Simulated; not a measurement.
# GeH₅ISSi: single points with varied inputs

Aim: run GeH₅ISSi under a spread of inputs, and see what each costs and gives.

Computed with an electronic-structure code, Gaussian basis. Level: the settings change from run to run.

2 further runs of the same task are left out: 2 for a known fault of the program. Runs told in other sessions of the task aren't counted.

### Step 1. The relaxed structure

The structure was relaxed beforehand with PBE0-D4 in a triple-zeta def2 set. I takes a core potential in def2 sets; no spin-orbit term is included.

SMILES `S[SiH2][GeH2][I]`, 9 atoms, charge 0, spin multiplicity 1.

Atoms are counted from 1 here; the program's logs count them from 0.

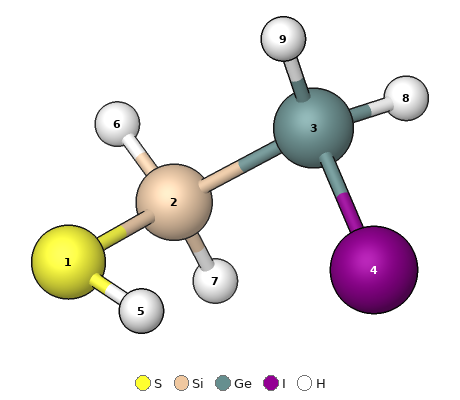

The geometry (sulfur yellow, silicon light orange, germanium teal, iodine purple, hydrogen white); atoms are numbered from 1 in the order of the file.

### Step 2. SPW92/x2c-TZVPPall

Options: charge -1, multiplicity 2, restricted open-shell orbitals.

The input, in.yaml:

```yaml
crystal:
  periodic: [false, false, false]
  atoms:
    - {symbol: S, position_ang: [-1.618871, 1.581419, 0.768695]}
    - {symbol: Si, position_ang: [0.389674, 1.100954, 0.246357]}
    - {symbol: Ge, position_ang: [0.557524, -1.257705, -0.034971]}
    - {symbol: I, position_ang: [-1.267479, -1.800959, -1.708726]}
    - {symbol: H, position_ang: [-2.142246, 0.835981, -0.224895]}
    - {symbol: H, position_ang: [1.230851, 1.568199, 1.377413]}
    - {symbol: H, position_ang: [0.839096, 1.751989, -1.011422]}
    - {symbol: H, position_ang: [1.869473, -1.760578, -0.659126]}
    - {symbol: H, position_ang: [0.230577, -2.065499, 1.229373]}
basis:
  gaussian: {orbitals: x2c-TZVPPall}
total_charge: -1
magnetization: {spin_polarized: false, initial_magnetization: 1}
hamiltonian: {xc: {name: SPW92}}
output: {forces: true}
```

Started as:

```console
dft run in.yaml --threads 4 --pin off --events-out ev --progress --plain --max-ram 10444MiB
```

What it wrote:

```text
Functional definition: SPW92
  name "SPW92"
  cite "Dirac, Proc. Camb. Phil. Soc. 26, 376 (1930) doi:10.1017/S0305004100016108"
  cite "Slater, Phys. Rev. 81, 385 (1951) doi:10.1103/PhysRev.81.385"
  cite "Perdew & Wang, Phys. Rev. B 45, 13244 (1992) doi:10.1103/PhysRevB.45.13244"
  exchange = slater_x
  correlation = pw_c
1760 factors; their error is unknown
mean field evaluation 1: about -269246.4233 eV, gradient 3.5e1 eV
mean field evaluation 2: about -269245.7848 eV, gradient 4.1e1 eV
mean field evaluation 4: about -269248.1349 eV, gradient 2.8e0 eV
mean field evaluation 8: about -269248.1490 eV, gradient 1.6e-1 eV
mean field evaluation 16: about -269248.1216 eV, gradient 2.2e-4 eV
mean field evaluation 32: about -269248.0860 eV, gradient 2.7e0 eV
mean field -269248.12161339 eV, -9894.6859663605 hartree, gradient 8.1e-6 eV, S^2 0.750000; 7 other end points of the search recorded, 0 dependent functions left out
the calculation of the forces begins
reference -269248.12165223 eV, -9894.6859677878 hartree; 61, 60 occupied and 201, 202 virtual orbitals, 1760 factors
Total energy: -269248.12165223 eV, -9894.6859677878 hartree
Relativity: scalar
Atom 0 at    -1.618871     1.581419     0.768695 Å, force    -0.269353     0.407172     0.426503 eV/Å
Atom 1 at     0.389674     1.100954     0.246357 Å, force     1.034570    -1.261532     0.192020 eV/Å
Atom 2 at     0.557524    -1.257705    -0.034971 Å, force     0.876629     1.107873     0.945147 eV/Å
Atom 3 at    -1.267479    -1.800959    -1.708726 Å, force    -1.971705    -0.627903    -1.807819 eV/Å
Atom 4 at    -2.142246     0.835981    -0.224895 Å, force    -0.126871    -0.404890    -0.322964 eV/Å
Atom 5 at     1.230851     1.568199     1.377413 Å, force    -0.137202     0.582030     0.238013 eV/Å
Atom 6 at     0.839096     1.751989    -1.011422 Å, force     0.109548     0.171649    -0.192548 eV/Å
Atom 7 at     1.869473    -1.760578    -0.659126 Å, force     0.214440     0.061381     0.097208 eV/Å
Atom 8 at     0.230577    -2.065499     1.229373 Å, force     0.269945    -0.035779     0.424440 eV/Å
Dipole moment:    -0.176474    -0.199026    -0.239259 e Å
```

It took 8 s on 4 threads of AMD EPYC 7B13, shared host; peak memory 0.64 GiB.

Largest force 2.748 eV/Å.

### Step 3. B3LYP/STO-3G

Options: D3(BJ) dispersion, high accuracy, the search for lower states set to off.

Changes to in.yaml since step 2:

```diff
@@ -13,6 +13,6 @@
 basis:
-  gaussian: {orbitals: x2c-TZVPPall}
-total_charge: -1
-magnetization: {spin_polarized: false, initial_magnetization: 1}
-hamiltonian: {xc: {name: SPW92}}
+  gaussian: {orbitals: STO-3G}
+hamiltonian: {xc: {name: B3LYP}, dispersion: d3bj}
+accuracy: high
+scf: {lower_state_search: off}
 output: {forces: true}
```

Same command.

What it wrote:

```text
Functional definition: B3LYP
  name "B3LYP"
  cite "Stephens, Devlin, Chabalowski & Frisch, J. Phys. Chem. 98, 11623 (1994) doi:10.1021/j100096a001"
  cite "Becke, Phys. Rev. A 38, 3098 (1988) doi:10.1103/PhysRevA.38.3098"
  cite "Lee, Yang & Parr, Phys. Rev. B 37, 785 (1988) doi:10.1103/PhysRevB.37.785"
  cite "Vosko, Wilk & Nusair, Can. J. Phys. 58, 1200 (1980) doi:10.1139/p80-159"
  parameter a0 = 0.2
  parameter ax = 0.72
  parameter ac = 0.81
  exchange = (1 - a0 - ax)*slater_x + ax*b88_x + a0*exact_x
  correlation = (1 - ac)*vwn_rpa_c + ac*lyp_c
these checks for a lower state are left out or cut short: stability, starts, cluster_reference, orbital_swaps, neighbouring_geometries, increment
1109 factors; integrals over basis functions are off by at most 1.1e-8 eV
mean field evaluation 1: about -260923.5246 eV, gradient 3.0e1 eV
mean field evaluation 2: about -260923.9107 eV, gradient 2.6e1 eV
mean field evaluation 4: about -260926.8550 eV, gradient 7.2e-1 eV
mean field evaluation 8: about -260926.8037 eV, gradient 9.6e-3 eV
mean field evaluation 16: about -260926.8037 eV, gradient 1.3e-7 eV
mean field -260926.80370837 eV, -9588.8831737426 hartree, gradient 4.1e-8 eV, S^2 0.000000; 0 other end points of the search recorded, 0 dependent functions left out
the calculation of the forces begins
reference -260926.80374649 eV, -9588.8831751436 hartree; 60, 60 occupied and 8, 8 virtual orbitals, 1109 factors
Total energy: -260927.39585345 eV, -9588.9049346732 hartree
Atom 0 at    -1.618871     1.581419     0.768695 Å, force     0.127041     0.362768     0.266968 eV/Å
Atom 1 at     0.389674     1.100954     0.246357 Å, force     0.703318    -0.543909     0.099095 eV/Å
Atom 2 at     0.557524    -1.257705    -0.034971 Å, force     1.250601    -0.910880     0.735687 eV/Å
Atom 3 at    -1.267479    -1.800959    -1.708726 Å, force     0.189525     0.011025     0.218996 eV/Å
Atom 4 at    -2.142246     0.835981    -0.224895 Å, force    -0.177915    -0.255110    -0.355010 eV/Å
Atom 5 at     1.230851     1.568199     1.377413 Å, force    -0.413955    -0.278837    -0.787025 eV/Å
Atom 6 at     0.839096     1.751989    -1.011422 Å, force    -0.226749    -0.327333     0.736066 eV/Å
Atom 7 at     1.869473    -1.760578    -0.659126 Å, force    -1.988905     0.733895     0.998316 eV/Å
Atom 8 at     0.230577    -2.065499     1.229373 Å, force     0.537037     1.208383    -1.913094 eV/Å
Dipole moment:     0.417576     0.109960     0.201633 e Å
Checks for a lower state left out: stability, starts, cluster_reference, orbital_swaps, neighbouring_geometries, increment
```

It took 2.1 s on 4 threads of AMD EPYC 7B13, shared host.

Largest force 2.343 eV/Å, dipole 2.29 D.

### Step 4. LC-wPBE/def2-TZVPP

This run has unrestricted orbitals, atoms shaken by 0.03 Å, a point charge of 2.00 e beside it.

The input, in.yaml:

```yaml
crystal:
  periodic: [false, false, false]
  atoms:
    - {symbol: S, position_ang: [-1.566376, 1.605634, 0.767532]}
    - {symbol: Si, position_ang: [0.417098, 1.118904, 0.209625]}
    - {symbol: Ge, position_ang: [0.564114, -1.284543, -0.015751]}
    - {symbol: I, position_ang: [-1.284564, -1.760919, -1.657219]}
    - {symbol: H, position_ang: [-2.156670, 0.788879, -0.279425]}
    - {symbol: H, position_ang: [1.255332, 1.577006, 1.386947]}
    - {symbol: H, position_ang: [0.870057, 1.757870, -0.989110]}
    - {symbol: H, position_ang: [1.870346, -1.750086, -0.712606]}
    - {symbol: H, position_ang: [0.227420, -2.058421, 1.164595]}
basis:
  gaussian: {orbitals: def2-TZVPP, point_charges: [{charge: 2.00, position_ang: [4.639, 0.758, -0.499]}]}
magnetization: {spin_polarized: true, initial_magnetization: 0}
hamiltonian: {xc: {name: LC-wPBE}}
output: {forces: true}
```

Same command.

What it wrote:

```text
Functional definition: LC-wPBE
  name "LC-wPBE"
  cite "Vydrov & Scuseria, J. Chem. Phys. 125, 234109 (2006) doi:10.1063/1.2409292"
  cite "Heyd & Scuseria, J. Chem. Phys. 120, 7274 (2004) doi:10.1063/1.1668634"
  cite "Ernzerhof & Perdew, J. Chem. Phys. 109, 3313 (1998) doi:10.1063/1.476928"
  cite "Perdew, Burke & Ernzerhof, Phys. Rev. Lett. 77, 3865 (1996) doi:10.1103/PhysRevLett.77.3865"
  parent pbe
  parameter omega = 0.4/bohr
  exchange = pbe_x_sr(omega) + exact_x_lr(omega)
  correlation = pbe_c
1592 factors; their error is unknown
473 factors; integrals over basis functions are off by at most 1.7e-4 eV
mean field evaluation 1: about -83403.3608 eV, gradient 1.7e1 eV
mean field evaluation 2: about -83404.1048 eV, gradient 1.6e1 eV
mean field evaluation 4: about -83404.5449 eV, gradient 7.2e-1 eV
mean field evaluation 8: about -83404.5095 eV, gradient 1.3e-1 eV
mean field evaluation 16: about -83404.5096 eV, gradient 6.5e-5 eV
mean field -83404.50962222 eV, -3065.0591950096 hartree, gradient 6.5e-5 eV, S^2 0.000000; 0 other end points of the search recorded, 0 dependent functions left out
the calculation of the forces begins
reference -83404.50962223 eV, -3065.0591950099 hartree; 46, 46 occupied and 206, 206 virtual orbitals, 1592 factors
Total energy: -83404.50962223 eV, -3065.0591950099 hartree
Atom 0 at    -1.566376     1.605634     0.767532 Å, force    -0.458232    -1.310935    -1.746524 eV/Å
Atom 1 at     0.417098     1.118904     0.209625 Å, force    -1.030981    -0.876572     1.660005 eV/Å
Atom 2 at     0.564114    -1.284543    -0.015751 Å, force    -0.443130     1.077013    -1.724496 eV/Å
Atom 3 at    -1.284564    -1.760919    -1.657219 Å, force     0.455912     0.101094     0.193963 eV/Å
Atom 4 at    -2.156670     0.788879    -0.279425 Å, force     0.978278     1.280805     1.622884 eV/Å
Atom 5 at     1.255332     1.577006     1.386947 Å, force     0.129020    -0.037281    -0.457678 eV/Å
Atom 6 at     0.870057     1.757870    -0.989110 Å, force     0.666176     0.471273    -0.984156 eV/Å
Atom 7 at     1.870346    -1.750086    -0.712606 Å, force     0.173972     0.057191     0.177455 eV/Å
Atom 8 at     0.227420    -2.058421     1.164595 Å, force    -0.004771    -0.688981     1.226814 eV/Å
Dipole moment:    -0.859679    -0.250504     0.062506 e Å
```

Wall time 7 s (4 threads of AMD EPYC 7B13, shared host); peak memory 0.77 GiB.

Largest force 2.287 eV/Å, dipole 4.31 D, ⟨S²⟩ 0.000.

### Step 5. BLYP/x2c-TZVPPall

This run has atoms shaken by 0.08 Å, D3(BJ) with three-body dispersion, relativity set to scalar.

The input, in.yaml:

```yaml
crystal:
  periodic: [false, false, false]
  atoms:
    - {symbol: S, position_ang: [-1.506291, 1.691299, 0.734989]}
    - {symbol: Si, position_ang: [0.447064, 1.053884, 0.259200]}
    - {symbol: Ge, position_ang: [0.632710, -1.317706, -0.003922]}
    - {symbol: I, position_ang: [-1.225502, -1.894362, -1.752360]}
    - {symbol: H, position_ang: [-2.052008, 0.928505, -0.327385]}
    - {symbol: H, position_ang: [1.168240, 1.558938, 1.390740]}
    - {symbol: H, position_ang: [0.770541, 1.830102, -1.005468]}
    - {symbol: H, position_ang: [1.884016, -1.863198, -0.630226]}
    - {symbol: H, position_ang: [0.274288, -2.017444, 1.143669]}
basis:
  gaussian: {orbitals: x2c-TZVPPall}
hamiltonian: {xc: {name: BLYP}, dispersion: d3bjatm, pseudopotentials: {relativity: scalar}}
```

Launched as before.

What it wrote:

```text
Functional definition: BLYP
  name "BLYP"
  cite "Becke, Phys. Rev. A 38, 3098 (1988) doi:10.1103/PhysRevA.38.3098"
  cite "Lee, Yang & Parr, Phys. Rev. B 37, 785 (1988) doi:10.1103/PhysRevB.37.785"
  parameter beta = 0.0042
  parameter a = 0.04918
  parameter b = 0.132
  parameter c = 0.2533
  parameter d = 0.349
  exchange = b88_x(beta = beta)
  correlation = lyp_c(a = a, b = b, c = c, d = d)
1760 factors; their error is unknown
mean field evaluation 1: about -269591.2888 eV, gradient 3.4e1 eV
mean field evaluation 2: about -269591.2336 eV, gradient 4.0e1 eV
mean field evaluation 4: about -269593.5059 eV, gradient 2.0e0 eV
mean field evaluation 8: about -269593.5149 eV, gradient 9.6e-2 eV
mean field evaluation 16: about -269593.4873 eV, gradient 8.3e-5 eV
mean field -269593.48727066 eV, -9907.3779201678 hartree, gradient 8.3e-5 eV, S^2 0.000000; 0 other end points of the search recorded, 0 dependent functions left out
reference -269593.48765970 eV, -9907.3779344649 hartree; 60, 60 occupied and 202, 202 virtual orbitals, 1760 factors
Total energy: -269594.17743313 eV, -9907.4032831706 hartree
Relativity: scalar
```

It took 2.7 s on 4 threads of AMD EPYC 7B13, shared host; peak memory 0.47 GiB.

[end of part 1 of 2]
